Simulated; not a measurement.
# Ti2RuO6: properties of a relaxed candidate

Aim: for this structure of Ti2RuO6, see whether it has a gap, which orbitals make up the states near it and how charge is shared, tighten the relaxation and compute its phonons.

Program: an electronic-structure code. Level of theory: DFT PBE, scalar-relativistic, plane waves, PAW. These are calculated values, not measurements.

2 further runs of the same task are left out: 2 that didn't finish.

### 1 The structure to begin with

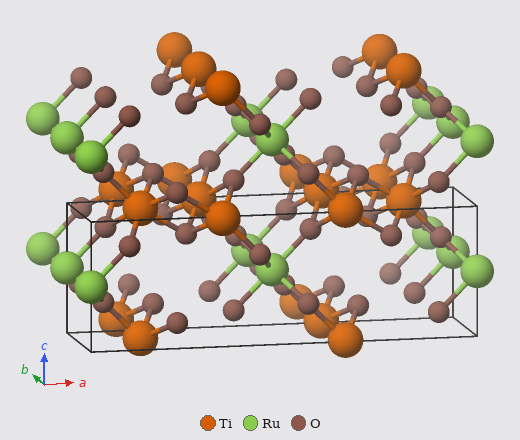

The starting structure, seen slightly off an axis (titanium orange, ruthenium green, oxygen brown). 1×2×2 cells are drawn. Atoms on the faces are drawn again on the opposite ones. The cell drawn here is the conventional one.

Coordinates:

```
Ti Ru O
1.0
     7.20584   -1.48643    0.00586
     7.20584    1.48643    0.00586
    -0.15573    0.00000    4.78119
Ti Ru O
2 1 6
Direct
  0.34108 0.34108 0.98723
  0.65892 0.65892 0.01277
  0.00000 0.00000 0.50000
  0.43711 0.43711 0.69709
  0.77712 0.77712 0.80298
  0.09955 0.09955 0.80125
  0.90045 0.90045 0.19875
  0.22288 0.22288 0.19702
  0.56289 0.56289 0.30291
```

It is the end of an earlier relaxation with the same method, from a generated guess; it needn't be the stable form of this composition. At a tolerance of 0.05 Å it has space group C2/m (No. 12); it has 11.38 Å³/atom, an uncorrected energy of -2.27 eV/atom over the elements.

### 2 Static run: bands, density of states and charges

input.yaml

```yaml
crystal:
  lattice:
    - [7.2058379528, -1.4864327653, 0.0058584145]
    - [7.2058379528, 1.4864327653, 0.0058584145]
    - [-0.1557289112, 0.0, 4.7811851344]
  atoms:
    - { symbol: Ti, position: [0.3410835797, 0.3410835797, 0.9872302552] }
    - { symbol: Ti, position: [0.6589164203, 0.6589164203, 0.0127697448] }
    - { symbol: Ru, position: [0.0, 0.0, 0.5], spin: 1.04 }
    - { symbol: O, position: [0.4371090109, 0.4371090109, 0.6970946981], spin: 0.14 }
    - { symbol: O, position: [0.7771157226, 0.7771157226, 0.8029760132] }
    - { symbol: O, position: [0.0995458411, 0.0995458411, 0.8012489623] }
    - { symbol: O, position: [0.9004541589, 0.9004541589, 0.1987510377] }
    - { symbol: O, position: [0.2228842774, 0.2228842774, 0.1970239868] }
    - { symbol: O, position: [0.5628909891, 0.5628909891, 0.3029053019], spin: 0.14 }
basis:
  ecutwfc: 420
kpoints:
  mp_grid: { grid: [12, 12, 8] }
  band_path:
    path:
      - [[0.0, 0.0, 0.0], [-0.26064876, 0.26064876, 0.0]]
      - [[-0.73935124, -0.26064876, 0.0], [-0.5, -0.5, 0.0], [0.0, 0.0, 0.0], [-0.5, -0.5, 0.5], [-0.74036953, -0.25963047, 0.5]]
      - [[-0.25963047, 0.25963047, 0.5], [0.0, 0.0, 0.5], [0.0, 0.0, 0.0]]
      - [[-0.5, 0.0, 0.5], [0.0, 0.0, 0.0], [-0.5, 0.0, 0.0]]
    npoints: 14
hamiltonian:
  xc: pbe
scf:
  occupations: { method: gaussian, width: 0.1 }
  n_extra_bands: 22
output:
  forces: true
  stress: true
  eigenvalues: true
  populations: true
  dos: { projected: true, de: 0.02, nscf_kmesh: { grid: [15, 15, 10] } }
  bader: true
  write_density: true
  write_potential: true
  elf: true
  volumetric_format: npy
magnetization:
  spin_polarized: true
checkpoint:
  read: start.run
  write: ck
  compress: false
  write_wavefunctions: false
  write_every: 100000
```

Started as:

```console
dft run input.yaml --threads 4 --pin off --max-ram 8192MiB --backend cpu --events-out ev --progress --plain --runs-dir out
```

What it wrote:

```text
Warning: checkpoint.read: spin seed differs: saved 568cc0cbdd86…, current 0c855ffef297…; the loaded state replaces the seed-built initial guess (but the starting_ns of a DFT+U solve that opens without the state's occupation matrices), so the run may converge into the producing seed's basin, or, where the symmetry group that follows from this deck's starting moments and starting_ns does not hold the saved magnetisation, lose that magnetisation at its first build. Where atoms have moved since the state was saved, this difference can also decide whether moments are moved with them. A self-consistent run of this deck without the state starts from its starting moments and, under a DFT+U term, its starting_ns
Warning: RAYON_NUM_THREADS=4 ignored (pool sized by the plan → 4); use --threads N
basis.fft_grid_basis auto: the FFT boxes are laid along the combinations [[1, -1, 0], [0, 1, 0], [0, 0, 1]] of the cell's own vectors, 2.973, 7.358 and 4.784 Å long. The dense box has 20×50×32 points. Along the cell's own vectors, as sized, it would have 50×50×32, 2.50 times as many. Of the 4 symmetry operations that the crystal satisfies within crystal.symmetry.tolerance (time reversal apart; of a slab, those that keep its plane) the dense box along the cell's own vectors carries 4, and the one as laid loses 2 of those. basis.fft_grid_basis: typed keeps the cell's own vectors: state it where this run's energies or levels are differenced outside the engine with another run's, or held beside a run that keeps those vectors. Those combinations have planes normal to reciprocal vector 3, as the cell's own vectors have. Each planar average written beside output.write_density, output.write_potential has a row for each plane of the box: 32. The volumetric files lie along those combinations, not along the cell's own vectors: a cube or XSF file states them, and fields.json those of NumPy files.
scf.n_extra_bands = 22 over 38 filled bands (N_el = 76.0): the run solves 60 bands
Engine: dft, x86_64-unknown-linux-gnu
Pseudopotentials: kind: paw
Pseudopotential: Ti, paw, valence charge 12, recommended cutoff 420 eV (normal), Ti.paw
Pseudopotential: Ru, paw, valence charge 16, recommended cutoff 420 eV (normal), Ru.paw
Pseudopotential: O, paw, valence charge 6, recommended cutoff 420 eV (normal), O.paw
Functional definition: PBE
  parameter kappa = 0.804
  parameter beta = 0.06672455060314922
  exchange = pbe_x(kappa = kappa, mu = beta*pi^2/3)
  correlation = pbe_c(beta = beta)
Crystal: 9 atoms, lattice volume = 102.425 Å³
Basis set: ecut = 420 eV, 1991 PW (Γ), FFT grids on a1−a2, a2, a3, exchange–correlation on 40×100×64 points (8 copies of the dense FFT grid, shifted against one another)
Bands: 60, of which v1, the nominal top of the filled ones, is band 38 counted from 1 (37 counted from 0)
Symmetry: 4 space group operations
Space group: C2/m (ITA 12), of the structure as read, at distance tolerance 4.7e-5 Å
Magnetic group: BNS 12.58 (UNI 65), of the structure as read, at distance tolerance 4.7e-5 Å
k-points: 320 of 1152
Non-local potential: Ti, projectors of the file, l = 0: 3, l = 1: 2, l = 2: 3, l = 3: 1
Non-local potential: Ru, projectors of the file, l = 0: 3, l = 1: 2, l = 2: 2, l = 3: 1
Non-local potential: O, projectors of the file, l = 0: 2, l = 1: 2, l = 2: 1
PAW form: soft (Blöchl's): semilocal exchange-correlation on the pseudo side does not see the compensation charge
PAW one-centre angular grid: Ti, 590 points (default); XC on 64 Gauss nodes
PAW one-centre angular grid: Ru, 590 points (default); XC on 64 Gauss nodes
PAW one-centre angular grid: O, 110 points (default); XC on 64 Gauss nodes
Initial density: read from a saved state, or passed on in memory by an earlier SCF of this step, an earlier step, the calling program or the single point that the run made first
Stability of the state it starts from, as read at its close in the collinear treatment: not read negative (Ritz values of 1 − χ₀K, real part plus size of imaginary part, from 0.89 to 1.1, by its mixing steps under the symmetry group of the SCF that read it); its run was given moments
Starting moments: Σ|m| = 1.32 μB on 3 of 9 sites; this step starts from the density that it was given
Initial wavefunctions: pseudopotential atomic-orbital guess
Functional: x = pbe(κ = 0.804, μ = 0.2195149727645171), c = pbe(β = 0.06672455060314922)
iter 1 solved again at ethr=9.68e-8 eV; its pass at ethr=3.10e-3 eV (dr2=7.35e-5 eV) is discarded
SCF iter   1: F=—  HF=-14288.289048 eV  |F-HF|=—  |Δ(HF+E_count)|=         —  Δρ=5.07e-7 (↑4.27e-7 ↓5.07e-7)  dr2=5.93e-10  dr2_m=6.91e-12  M=1.686 μB ∫|m|=1.709 μB  β_m=0.30  ethr=9.68e-8  ⟨swp⟩=3.9  Hψ=257047  notcnv=0
eigensolver tolerance schedule: the retry pair's looser diagonalisation over-reported the residual by 123983.65 of it (diagonalisation noise at an unbounded share of the residual, at the tolerance the schedule requests for it); recorded, not acted on — ethr = c·dr2/N_el stays at c = 1.0e-1
preconditioner: auto → Kerker (q_TF=auto, 2.596 Å⁻¹)  [metal: Δε(μ)=0.004 eV  Ē_g=13.873 eV  σ=0.100 eV  W_gap=0.02  n_scr=30 (ndim 8)  ℏωp=26.5 eV  f_vac=0.095  D(μ)=3.55/eV (n_scr^D=22)]
spin=Collinear: Kerker preconditioning applied to the charge; magnetization (m = ρ↑ − ρ↓) channel mixes plain (no charge-response kernel on spin).
SCF iter   2: F=-14288.289048 eV  HF=-14288.289048 eV  |F-HF|=2.13e-10  |Δ(HF+E_count)|=   5.85e-8  Δρ=2.78e-7 (↑2.62e-7 ↓2.78e-7)  dr2=2.49e-10  dr2_m=6.18e-13  M=1.686 μB ∫|m|=1.709 μB  ethr=1.00e-12  ⟨swp⟩=12.5  Hψ=229358  notcnv=0
SCF 1 converged in 2 iterations: F = -14288.289048 eV  dr2 = 2.49e-10
NSCF: frozen V_eff on 130 k-points
NSCF: frozen V_eff on 608 k-points
SCF converged after 2 iterations
Magnetization: 1.6862 μB (38.8431 up, 37.1569 down)
Absolute magnetization: 1.7100 μB (∫|ρ↑−ρ↓|, with the PAW one-centre terms)
Spin contamination: 0.0082 ħ² per cell (⟨S²⟩ above its minimum at these occupations)
Per-site moments (μB) at R_I (Å): [(0.015715597833555583, 0.8024871024042656), (0.015715597833555625, 0.8024871024042656), (0.9451479648226316, 0.8223338341836355), (0.12470348514444153, 0.8212191930464204), (0.009064415584932619, 0.8024871024042656), (0.029212412710619216, 0.8157156267525558), (0.029212412710619445, 0.8157156267525557), (0.009064415584932605, 0.8024871024042656), (0.12470348514444149, 0.8212191930464201)]
Free energy (F): -14288.289048 eV
Harris-Foulkes:  -14288.289048 eV  (|F-HF|=2.13e-10)
Internal energy: -14288.271284 eV  (E = F + TS)
E sigma→0 (E₀):  -14288.280166 eV
Entropy (-TS):   -0.017764 eV (-1.974 meV/atom)
Fermi energy:    9.598610 eV
--- Per-component energies (eV) ---
  E_band       = -692.709497
  E_kinetic    = 2101.259228
  E_local      = -6388.471186  (includes V_loc(G=0)·N_el)
  E_nonlocal   = 637.313286
  E_hartree    = 2385.067866
  E_xc         = -826.473933
  E_vxc        = -1045.699998  (∫ρ·V_xc dr)
  E_paw        = -6497.952821  (= ΣΔE_a)
  E_vpaw       = -767.261337  (= ΣTr[D̂ρ^β])
  E_aug_tail   = 0.015057  (compensation charges beyond the density's cutoff)
  E_ewald      = -5699.028781
  E_smearing   = -0.017764  (= −TS)
  E_closure    = 0.000000  (closes the sum)
  Σ components = -14288.289048   (vs F -14288.289048, Δ=0.00e0)
--- Forces (eV/Å), atoms counted from 1 ---
  atom   1  Ti     0.00719944     0.00000000     0.00703205
  atom   2  Ti    -0.00719944    -0.00000000    -0.00703205
  atom   3  Ru     0.00000000     0.00000000    -0.00000000
  atom   4  O     -0.00156623    -0.00000000     0.00061783
  atom   5  O      0.00007835    -0.00000000    -0.00576379
  atom   6  O      0.00264633    -0.00000000     0.00361271
  atom   7  O     -0.00264633     0.00000000    -0.00361271
  atom   8  O     -0.00007835     0.00000000     0.00576379
  atom   9  O      0.00156623     0.00000000    -0.00061783
  max |Σ_I F_I| component: 1.84e-18 eV/Å
--- Stress (GPa, compression-positive) ---
       -0.001495      -0.000000       0.033275
       -0.000000       0.001243       0.000000
        0.033275       0.000000       0.025479
  P = ⅓ Tr σ = 0.0084 GPa (0.084 kbar)
--- Band table (eV; the first three rows and the last of 640) ---
  k-point 0 ↑: bands = ["-64.6724", "-48.1539", "-48.1215", "-34.7359", "-34.6283", "-34.5251", "-24.5715", "-24.4106", "-24.3453", "-24.2843", "-24.2715", "-24.2212", "-9.8410", "-8.9545", "-8.7228", "-8.5287", "-8.1677", "-7.7912", "2.1834", "2.9919", "3.2221", "3.4964", "3.7453", "4.5236", "4.8504", "4.9254", "5.0508", "5.4549", "5.8002", "6.1731", "6.3369", "7.0730", "7.6223", "7.6662", "7.8226", "7.8329", "7.9036", "8.5041", "9.3141", "10.8877", "10.9389", "11.2776", "11.6880", "11.9689", "12.0397", "12.6725", "13.3515", "14.0766", "14.8696", "15.0356", "15.2648", "15.6715", "18.7078", "19.1023", "19.6908", "22.1314", "22.1822", "23.2969", "23.4717", "24.0109"]
  k-point 1 ↑: bands = ["-64.6724", "-48.1539", "-48.1215", "-34.7359", "-34.6283", "-34.5251", "-24.5714", "-24.4109", "-24.3454", "-24.2843", "-24.2715", "-24.2212", "-9.8077", "-8.9865", "-8.7240", "-8.5427", "-8.1353", "-7.8152", "2.1677", "3.0010", "3.2185", "3.5421", "3.7443", "4.5355", "4.7973", "5.0103", "5.0272", "5.5333", "5.8928", "6.2376", "6.3506", "6.9161", "7.4891", "7.5771", "7.6109", "7.8063", "7.9882", "8.5470", "9.4247", "10.8934", "10.9654", "11.2409", "11.6591", "11.9672", "12.1747", "12.6554", "13.3524", "14.0417", "14.8641", "15.0394", "15.1971", "15.8554", "18.7955", "19.1951", "19.6299", "21.7996", "22.3020", "23.1270", "23.3554", "24.1135"]
  k-point 2 ↑: bands = ["-64.6724", "-48.1539", "-48.1215", "-34.7359", "-34.6284", "-34.5252", "-24.5712", "-24.4117", "-24.3457", "-24.2844", "-24.2715", "-24.2212", "-9.7147", "-9.0653", "-8.7609", "-8.5385", "-8.0709", "-7.8742", "2.1223", "2.9719", "3.2096", "3.7459", "3.7702", "4.5682", "4.7984", "4.9198", "5.2028", "5.6935", "5.9409", "6.3599", "6.4224", "6.6811", "7.1889", "7.3294", "7.3695", "7.6478", "8.0394", "8.6254", "9.6534", "10.8890", "11.0409", "11.1740", "11.5765", "11.9964", "12.4195", "12.6534", "13.3549", "13.9593", "14.8654", "14.9928", "15.0342", "16.3796", "19.0294", "19.1799", "19.6804", "21.3662", "22.1529", "22.8515", "23.1897", "24.0701"]
  k-point 319 ↓: bands = ["-63.7426", "-48.1323", "-48.0999", "-33.6904", "-33.6662", "-33.6039", "-24.5426", "-24.3799", "-24.3154", "-24.2636", "-24.2586", "-24.2132", "-9.3402", "-9.1573", "-8.6971", "-8.3691", "-8.0398", "-7.8702", "2.6212", "3.1392", "3.4826", "3.5780", "4.3773", "4.5832", "5.0465", "5.2006", "5.3419", "5.6877", "6.1151", "6.1926", "6.4892", "6.6752", "7.2917", "7.3889", "7.5264", "7.9218", "8.8267", "9.4819", "10.6135", "10.7457", "11.0257", "11.2471", "11.7183", "12.0258", "12.6359", "13.3164", "13.7069", "13.9668", "14.3197", "14.8492", "15.1079", "18.5839", "18.6582", "18.7352", "20.0625", "21.2803", "21.4711", "22.8836", "23.0669", "23.8548"]
--- Löwdin populations: 9 sites ---
  site symbol       q [e]    m [muB]
     0     Ti     10.6624     0.0302
     1     Ti     10.6624     0.0302
     2     Ru     14.6662     1.2134
     3      O      6.6083     0.1511
     4      O      6.6071     0.0105
     5      O      6.6509     0.0365
     6      O      6.6509     0.0365
     7      O      6.6071     0.0105
     8      O      6.6083     0.1511
  spilling = 0.003640 (of n_electrons = 76.000000)
--- Bader charges: 9 sites ---
  site symbol  charge [e]  shift [e]    m [muB]
     0     Ti      2.2304     0.0035     0.0235
     1     Ti      2.2304     0.0035     0.0235
     2     Ru      1.8233     0.0007     1.2353
     3      O     -0.9711     0.0007     0.1504
     4      O     -1.0968     0.0019     0.0110
     5      O     -1.0742     0.0012     0.0406
     6      O     -1.0742     0.0012     0.0406
     7      O     -1.0968     0.0019     0.0110
     8      O     -0.9711     0.0007     0.1504
  estimated error of the sums over rays = 4.6e-4 e
```

It took 3 min on 4 threads of Intel Xeon at 2.70GHz, shared host; peak memory 3 GiB.

start.run is the saved state of the run that this one goes on from.

By site:

| atom | moment in the atom's sphere (μB) | Löwdin electrons | Bader charge (e) | Bader volume (Å³) |
| --- | --- | --- | --- | --- |
| Ti1 | 0.02 | 10.66 | +2.23 | 7.2 |
| Ti2 | 0.02 | 10.66 | +2.23 | 7.2 |
| Ru3 | 0.95 | 14.67 | +1.82 | 11.0 |
| O4 | 0.12 | 6.61 | -0.97 | 11.8 |
| O5 | 0.01 | 6.61 | -1.10 | 13.8 |
| O6 | 0.03 | 6.65 | -1.07 | 12.8 |
| O7 | 0.03 | 6.65 | -1.07 | 12.8 |
| O8 | 0.01 | 6.61 | -1.10 | 13.8 |
| O9 | 0.12 | 6.61 | -0.97 | 11.8 |

The Löwdin counts miss 0.28 of the 76 electrons, which the atomic orbitals do not span, so they are no charges.

From bands.tsv, the levels nearest the Fermi level at the path's corners, in eV from the Fermi level:

```tsv
point	band 37 up	band 38 up	band 37 dn	band 39 up	band 38 dn	band 39 dn	band 40 up	band 40 dn
Γ	-1.70	-1.09	-0.82	-0.28	-0.13	0.47	1.29	1.38
C	-0.96	-0.84	-0.20	-0.26	0.30	0.48	1.81	1.89
C2	-0.96	-0.84	-0.20	-0.26	0.30	0.48	1.81	1.89
Y2	-1.55	-0.89	-0.74	-0.37	-0.01	0.35	1.42	1.51
Γ	-1.70	-1.09	-0.82	-0.28	-0.13	0.47	1.29	1.38
M2	-1.62	-1.08	-0.77	0.35	-0.12	1.01	0.92	1.15
D	-1.01	-0.91	-0.37	-0.59	0.24	0.32	1.69	1.75
D2	-1.01	-0.91	-0.37	-0.59	0.24	0.32	1.69	1.75
A	-1.58	-0.90	-0.81	0.32	-0.01	1.08	1.27	1.37
Γ	-1.70	-1.09	-0.82	-0.28	-0.13	0.47	1.29	1.38
L2	-1.00	-0.92	-0.37	-0.58	0.25	0.32	1.66	1.73
Γ	-1.70	-1.09	-0.82	-0.28	-0.13	0.47	1.29	1.38
V2	-0.97	-0.85	-0.21	-0.27	0.30	0.47	1.84	1.93
```

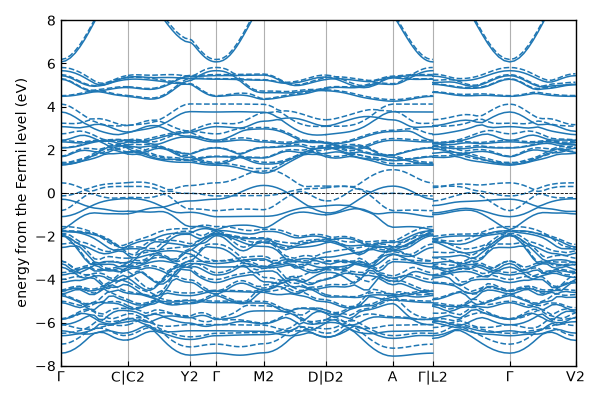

Bands along the path. Spin down is dashed. Deeper bands lie below the window drawn.

States per cell in windows of 1 eV, from dos.tsv and pdos.tsv (zero at the Fermi level):

```csv
from,to,total,Ti 3d,Ru 4d,O 2p
-7,-6,5.23,0.40,1.40,3.18
-6,-5,6.94,1.15,0.71,4.80
-5,-4,6.26,0.84,0.45,4.67
-4,-3,8.52,0.82,0.53,6.89
-3,-2,7.28,0.48,0.27,6.38
-2,-1,1.77,0.06,0.28,1.40
-1,0,3.55,0.27,2.14,1.08
0,1,1.98,0.19,1.25,0.51
1,2,5.24,3.89,0.41,0.78
2,3,7.41,5.27,0.50,1.38
3,4,3.25,0.89,1.12,0.93
4,5,3.80,2.37,0.14,0.88
5,6,4.33,2.48,0.23,1.41
```

A further 36 or so states lie below the table's range.

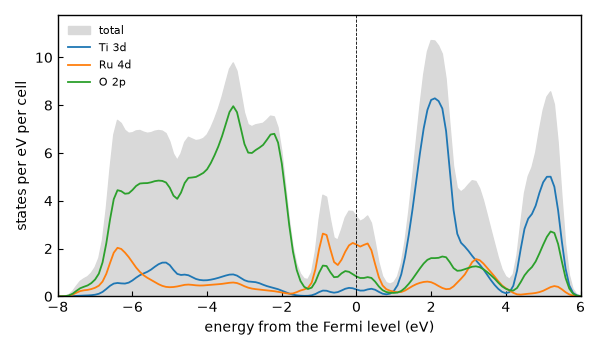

Total and projected density of states, smoothed over about 0.40 eV.

Axes a, b and c in the maps are those of this run's conventional cell (a, b, c = 14.412, 2.973, 4.784 Å).

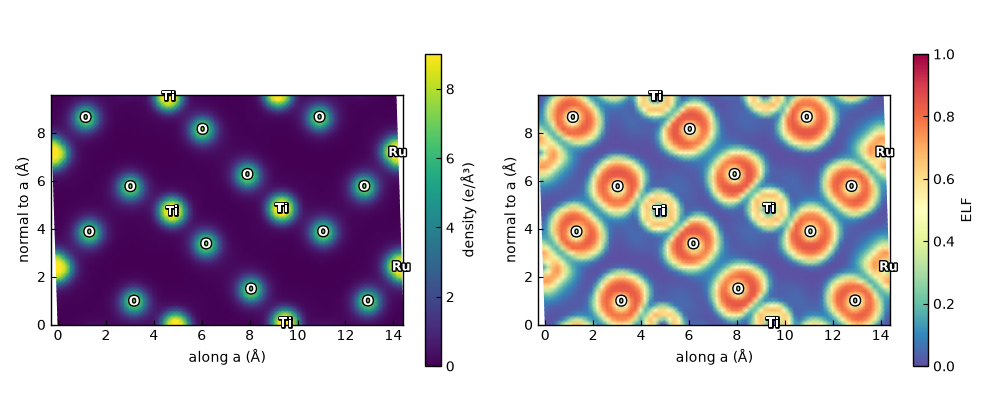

Density (left) and ELF (right) in a lattice plane of the grid's cell (edges 14.41 and 4.78 Å, at 0.000 of the third edge), which holds Ti and Ru and O. Only atoms in the plane are labelled; the density scale stops at 9.01 e/Å³. Both are smooth fields of the valence electrons: close to the nuclei they are not physical.

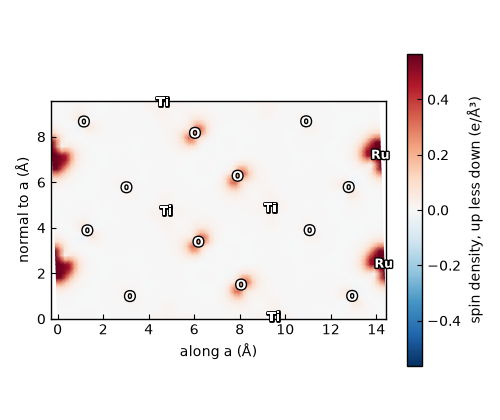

Spin density in a lattice plane of the grid's cell (edges 14.41 and 4.78 Å, at 0.000 of the third edge), which holds Ti and Ru and O.

The highest ELF values outside the cores: 0.85 beside O, off the lines to its neighbours, 0.7 Å from O; 0.85 in the shell around O, 0.6 Å from O.

[end of part 1 of 4]
